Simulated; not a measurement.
# Single-point calculation of CH5NOS2W (charge +1)

The run: single-point calculation of CH5NOS2W, charge +1, multiplicity 2. Method and program: UKS revPBE0/def2-mTZVPP.

Some settings of this run were made unusual or wrong on purpose. The geometry comes from this level: PBE0-D4/def2-TZVP.

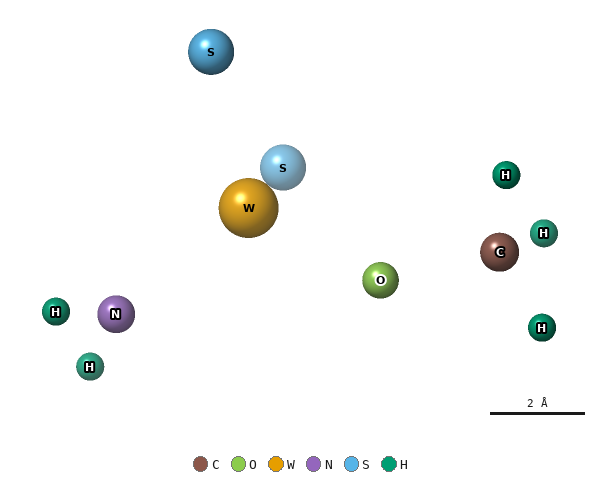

*The structure (ball-and-stick view, seen at a tilt). Sticks are drawn by distance; a stretched bond gets none, so the picture shows separate pieces.*

### Input
```yaml
crystal:
  periodic: [false, false, false]
  atoms:
    - {symbol: C, position_ang: [-1.570815, -1.194657, 3.573607]}
    - {symbol: O, position_ang: [-0.668115, -1.153181, 1.076597]}
    - {symbol: W, position_ang: [0.714126, 1.184981, -1.133842]}
    - {symbol: N, position_ang: [1.401752, -0.438768, -4.317580]}
    - {symbol: S, position_ang: [4.152275, 2.583960, 0.428167]}
    - {symbol: S, position_ang: [-1.930342, 4.170188, -1.692433]}
    - {symbol: H, position_ang: [-3.145667, 0.127641, 3.783618]}
    - {symbol: H, position_ang: [-2.218570, -3.106142, 4.002065]}
    - {symbol: H, position_ang: [-0.061549, -0.671076, 4.885320]}
    - {symbol: H, position_ang: [3.113634, -1.128010, -4.798007]}
    - {symbol: H, position_ang: [0.213271, -0.374956, -5.807533]}
basis:
  gaussian: {orbitals: def2-mTZVPP}
total_charge: 1
magnetization: {spin_polarized: true, initial_magnetization: 1}
hamiltonian: {xc: {name: revPBE0}}
scf: {lower_state_search: off}
output: {forces: true}
```

Run on 4 threads of Arm Neoverse V2, 23 GiB of memory available, shared host.

Launched with:
```bash
dft run in.yaml --threads 4 --pin off --events-out ev --progress --plain --max-ram 11315MiB
```

### The program's output
```
Functional definition: revPBE0
  name "revPBE0"
  cite "Zhang & Yang, Phys. Rev. Lett. 80, 890 (1998) doi:10.1103/PhysRevLett.80.890"
  cite "Adamo & Barone, J. Chem. Phys. 110, 6158 (1999) doi:10.1063/1.478522"
  cite "Perdew, Burke & Ernzerhof, Phys. Rev. Lett. 77, 3865 (1996) doi:10.1103/PhysRevLett.77.3865"
  parameter a = 0.25
  parameter kappa = 1.245
  parameter beta = 0.06672455060314922
  exchange = (1 - a)*pbe_x(kappa = kappa, mu = beta*pi^2/3) + a*exact_x
  correlation = pbe_c(beta = beta)
these checks for a lower state are left out or cut short: stability, starts, cluster_reference, orbital_swaps, neighbouring_geometries, increment
1729 factors; integrals over basis functions are off by at most 9.0e-4 eV
mean field evaluation 1: about -27965.1510 eV, gradient 1.2e2 eV
mean field evaluation 2: about -26071.2814 eV, gradient 4.6e2 eV
mean field evaluation 4: about -27401.8034 eV, gradient 2.7e2 eV
mean field evaluation 8: about -28094.8775 eV, gradient 5.7e0 eV
mean field evaluation 16: about -28106.5938 eV, gradient 6.9e-1 eV
mean field evaluation 32: about -28107.0335 eV, gradient 1.9e-1 eV
mean field -28107.04227957 eV, -1032.9147521367 hartree, gradient 2.7e-6 eV, S^2 8.391963; 0 other end points of the search recorded, 0 dependent functions left out
the calculation of the forces begins
reference -28107.04234387 eV, -1032.9147544998 hartree; 36, 35 occupied and 146, 147 virtual orbitals, 1729 factors
Total energy: -28107.04234387 eV, -1032.9147544998 hartree
Atom 0 at    -1.570815    -1.194657     3.573607 Å, force    -0.551326     0.011158     1.523494 eV/Å
Atom 1 at    -0.668115    -1.153181     1.076597 Å, force    -0.120933     0.243651     0.554025 eV/Å
Atom 2 at     0.714126     1.184981    -1.133842 Å, force    -0.157330    -0.039351     0.042037 eV/Å
Atom 3 at     1.401752    -0.438768    -4.317580 Å, force     0.422060    -0.429919    -1.539369 eV/Å
Atom 4 at     4.152275     2.583960     0.428167 Å, force    -0.193181    -0.067282    -0.076002 eV/Å
Atom 5 at    -1.930342     4.170188    -1.692433 Å, force     0.231387    -0.224783     0.045091 eV/Å
Atom 6 at    -3.145667     0.127641     3.783618 Å, force     1.742927    -1.514859    -0.330423 eV/Å
Atom 7 at    -2.218570    -3.106142     4.002065 Å, force     0.705476     2.114476    -0.450638 eV/Å
Atom 8 at    -0.061549    -0.671076     4.885320 Å, force    -1.617774    -0.633779    -1.519629 eV/Å
Atom 9 at     3.113634    -1.128010    -4.798007 Å, force    -1.740183     0.662172     0.346755 eV/Å
Atom 10 at     0.213271    -0.374956    -5.807533 Å, force     1.278877    -0.121485     1.404659 eV/Å
Dipole moment:    -0.179024     0.042133     0.154975 e Å
Checks for a lower state left out: stability, starts, cluster_reference, orbital_swaps, neighbouring_geometries, increment
```

### What the run reported

| quantity | value |
| --- | --- |
| outcome | converged |
| total energy | −28107.0423 eV |
| ⟨S²⟩ | 8.392 |
| largest force (length of the vector) | 2.333 eV/Å |
| wall time | 13 s (CPU time 47 s) |
| peak memory | 0.67 GiB |

### Diagnosis

A setting was made wrong on purpose: the coordinates are scaled as if typed in the wrong unit. The program still converged, but the numbers can't be taken as results for the intended system. ⟨S²⟩ is 8.39 against 0.75 for a pure state: the solution is spin-contaminated.
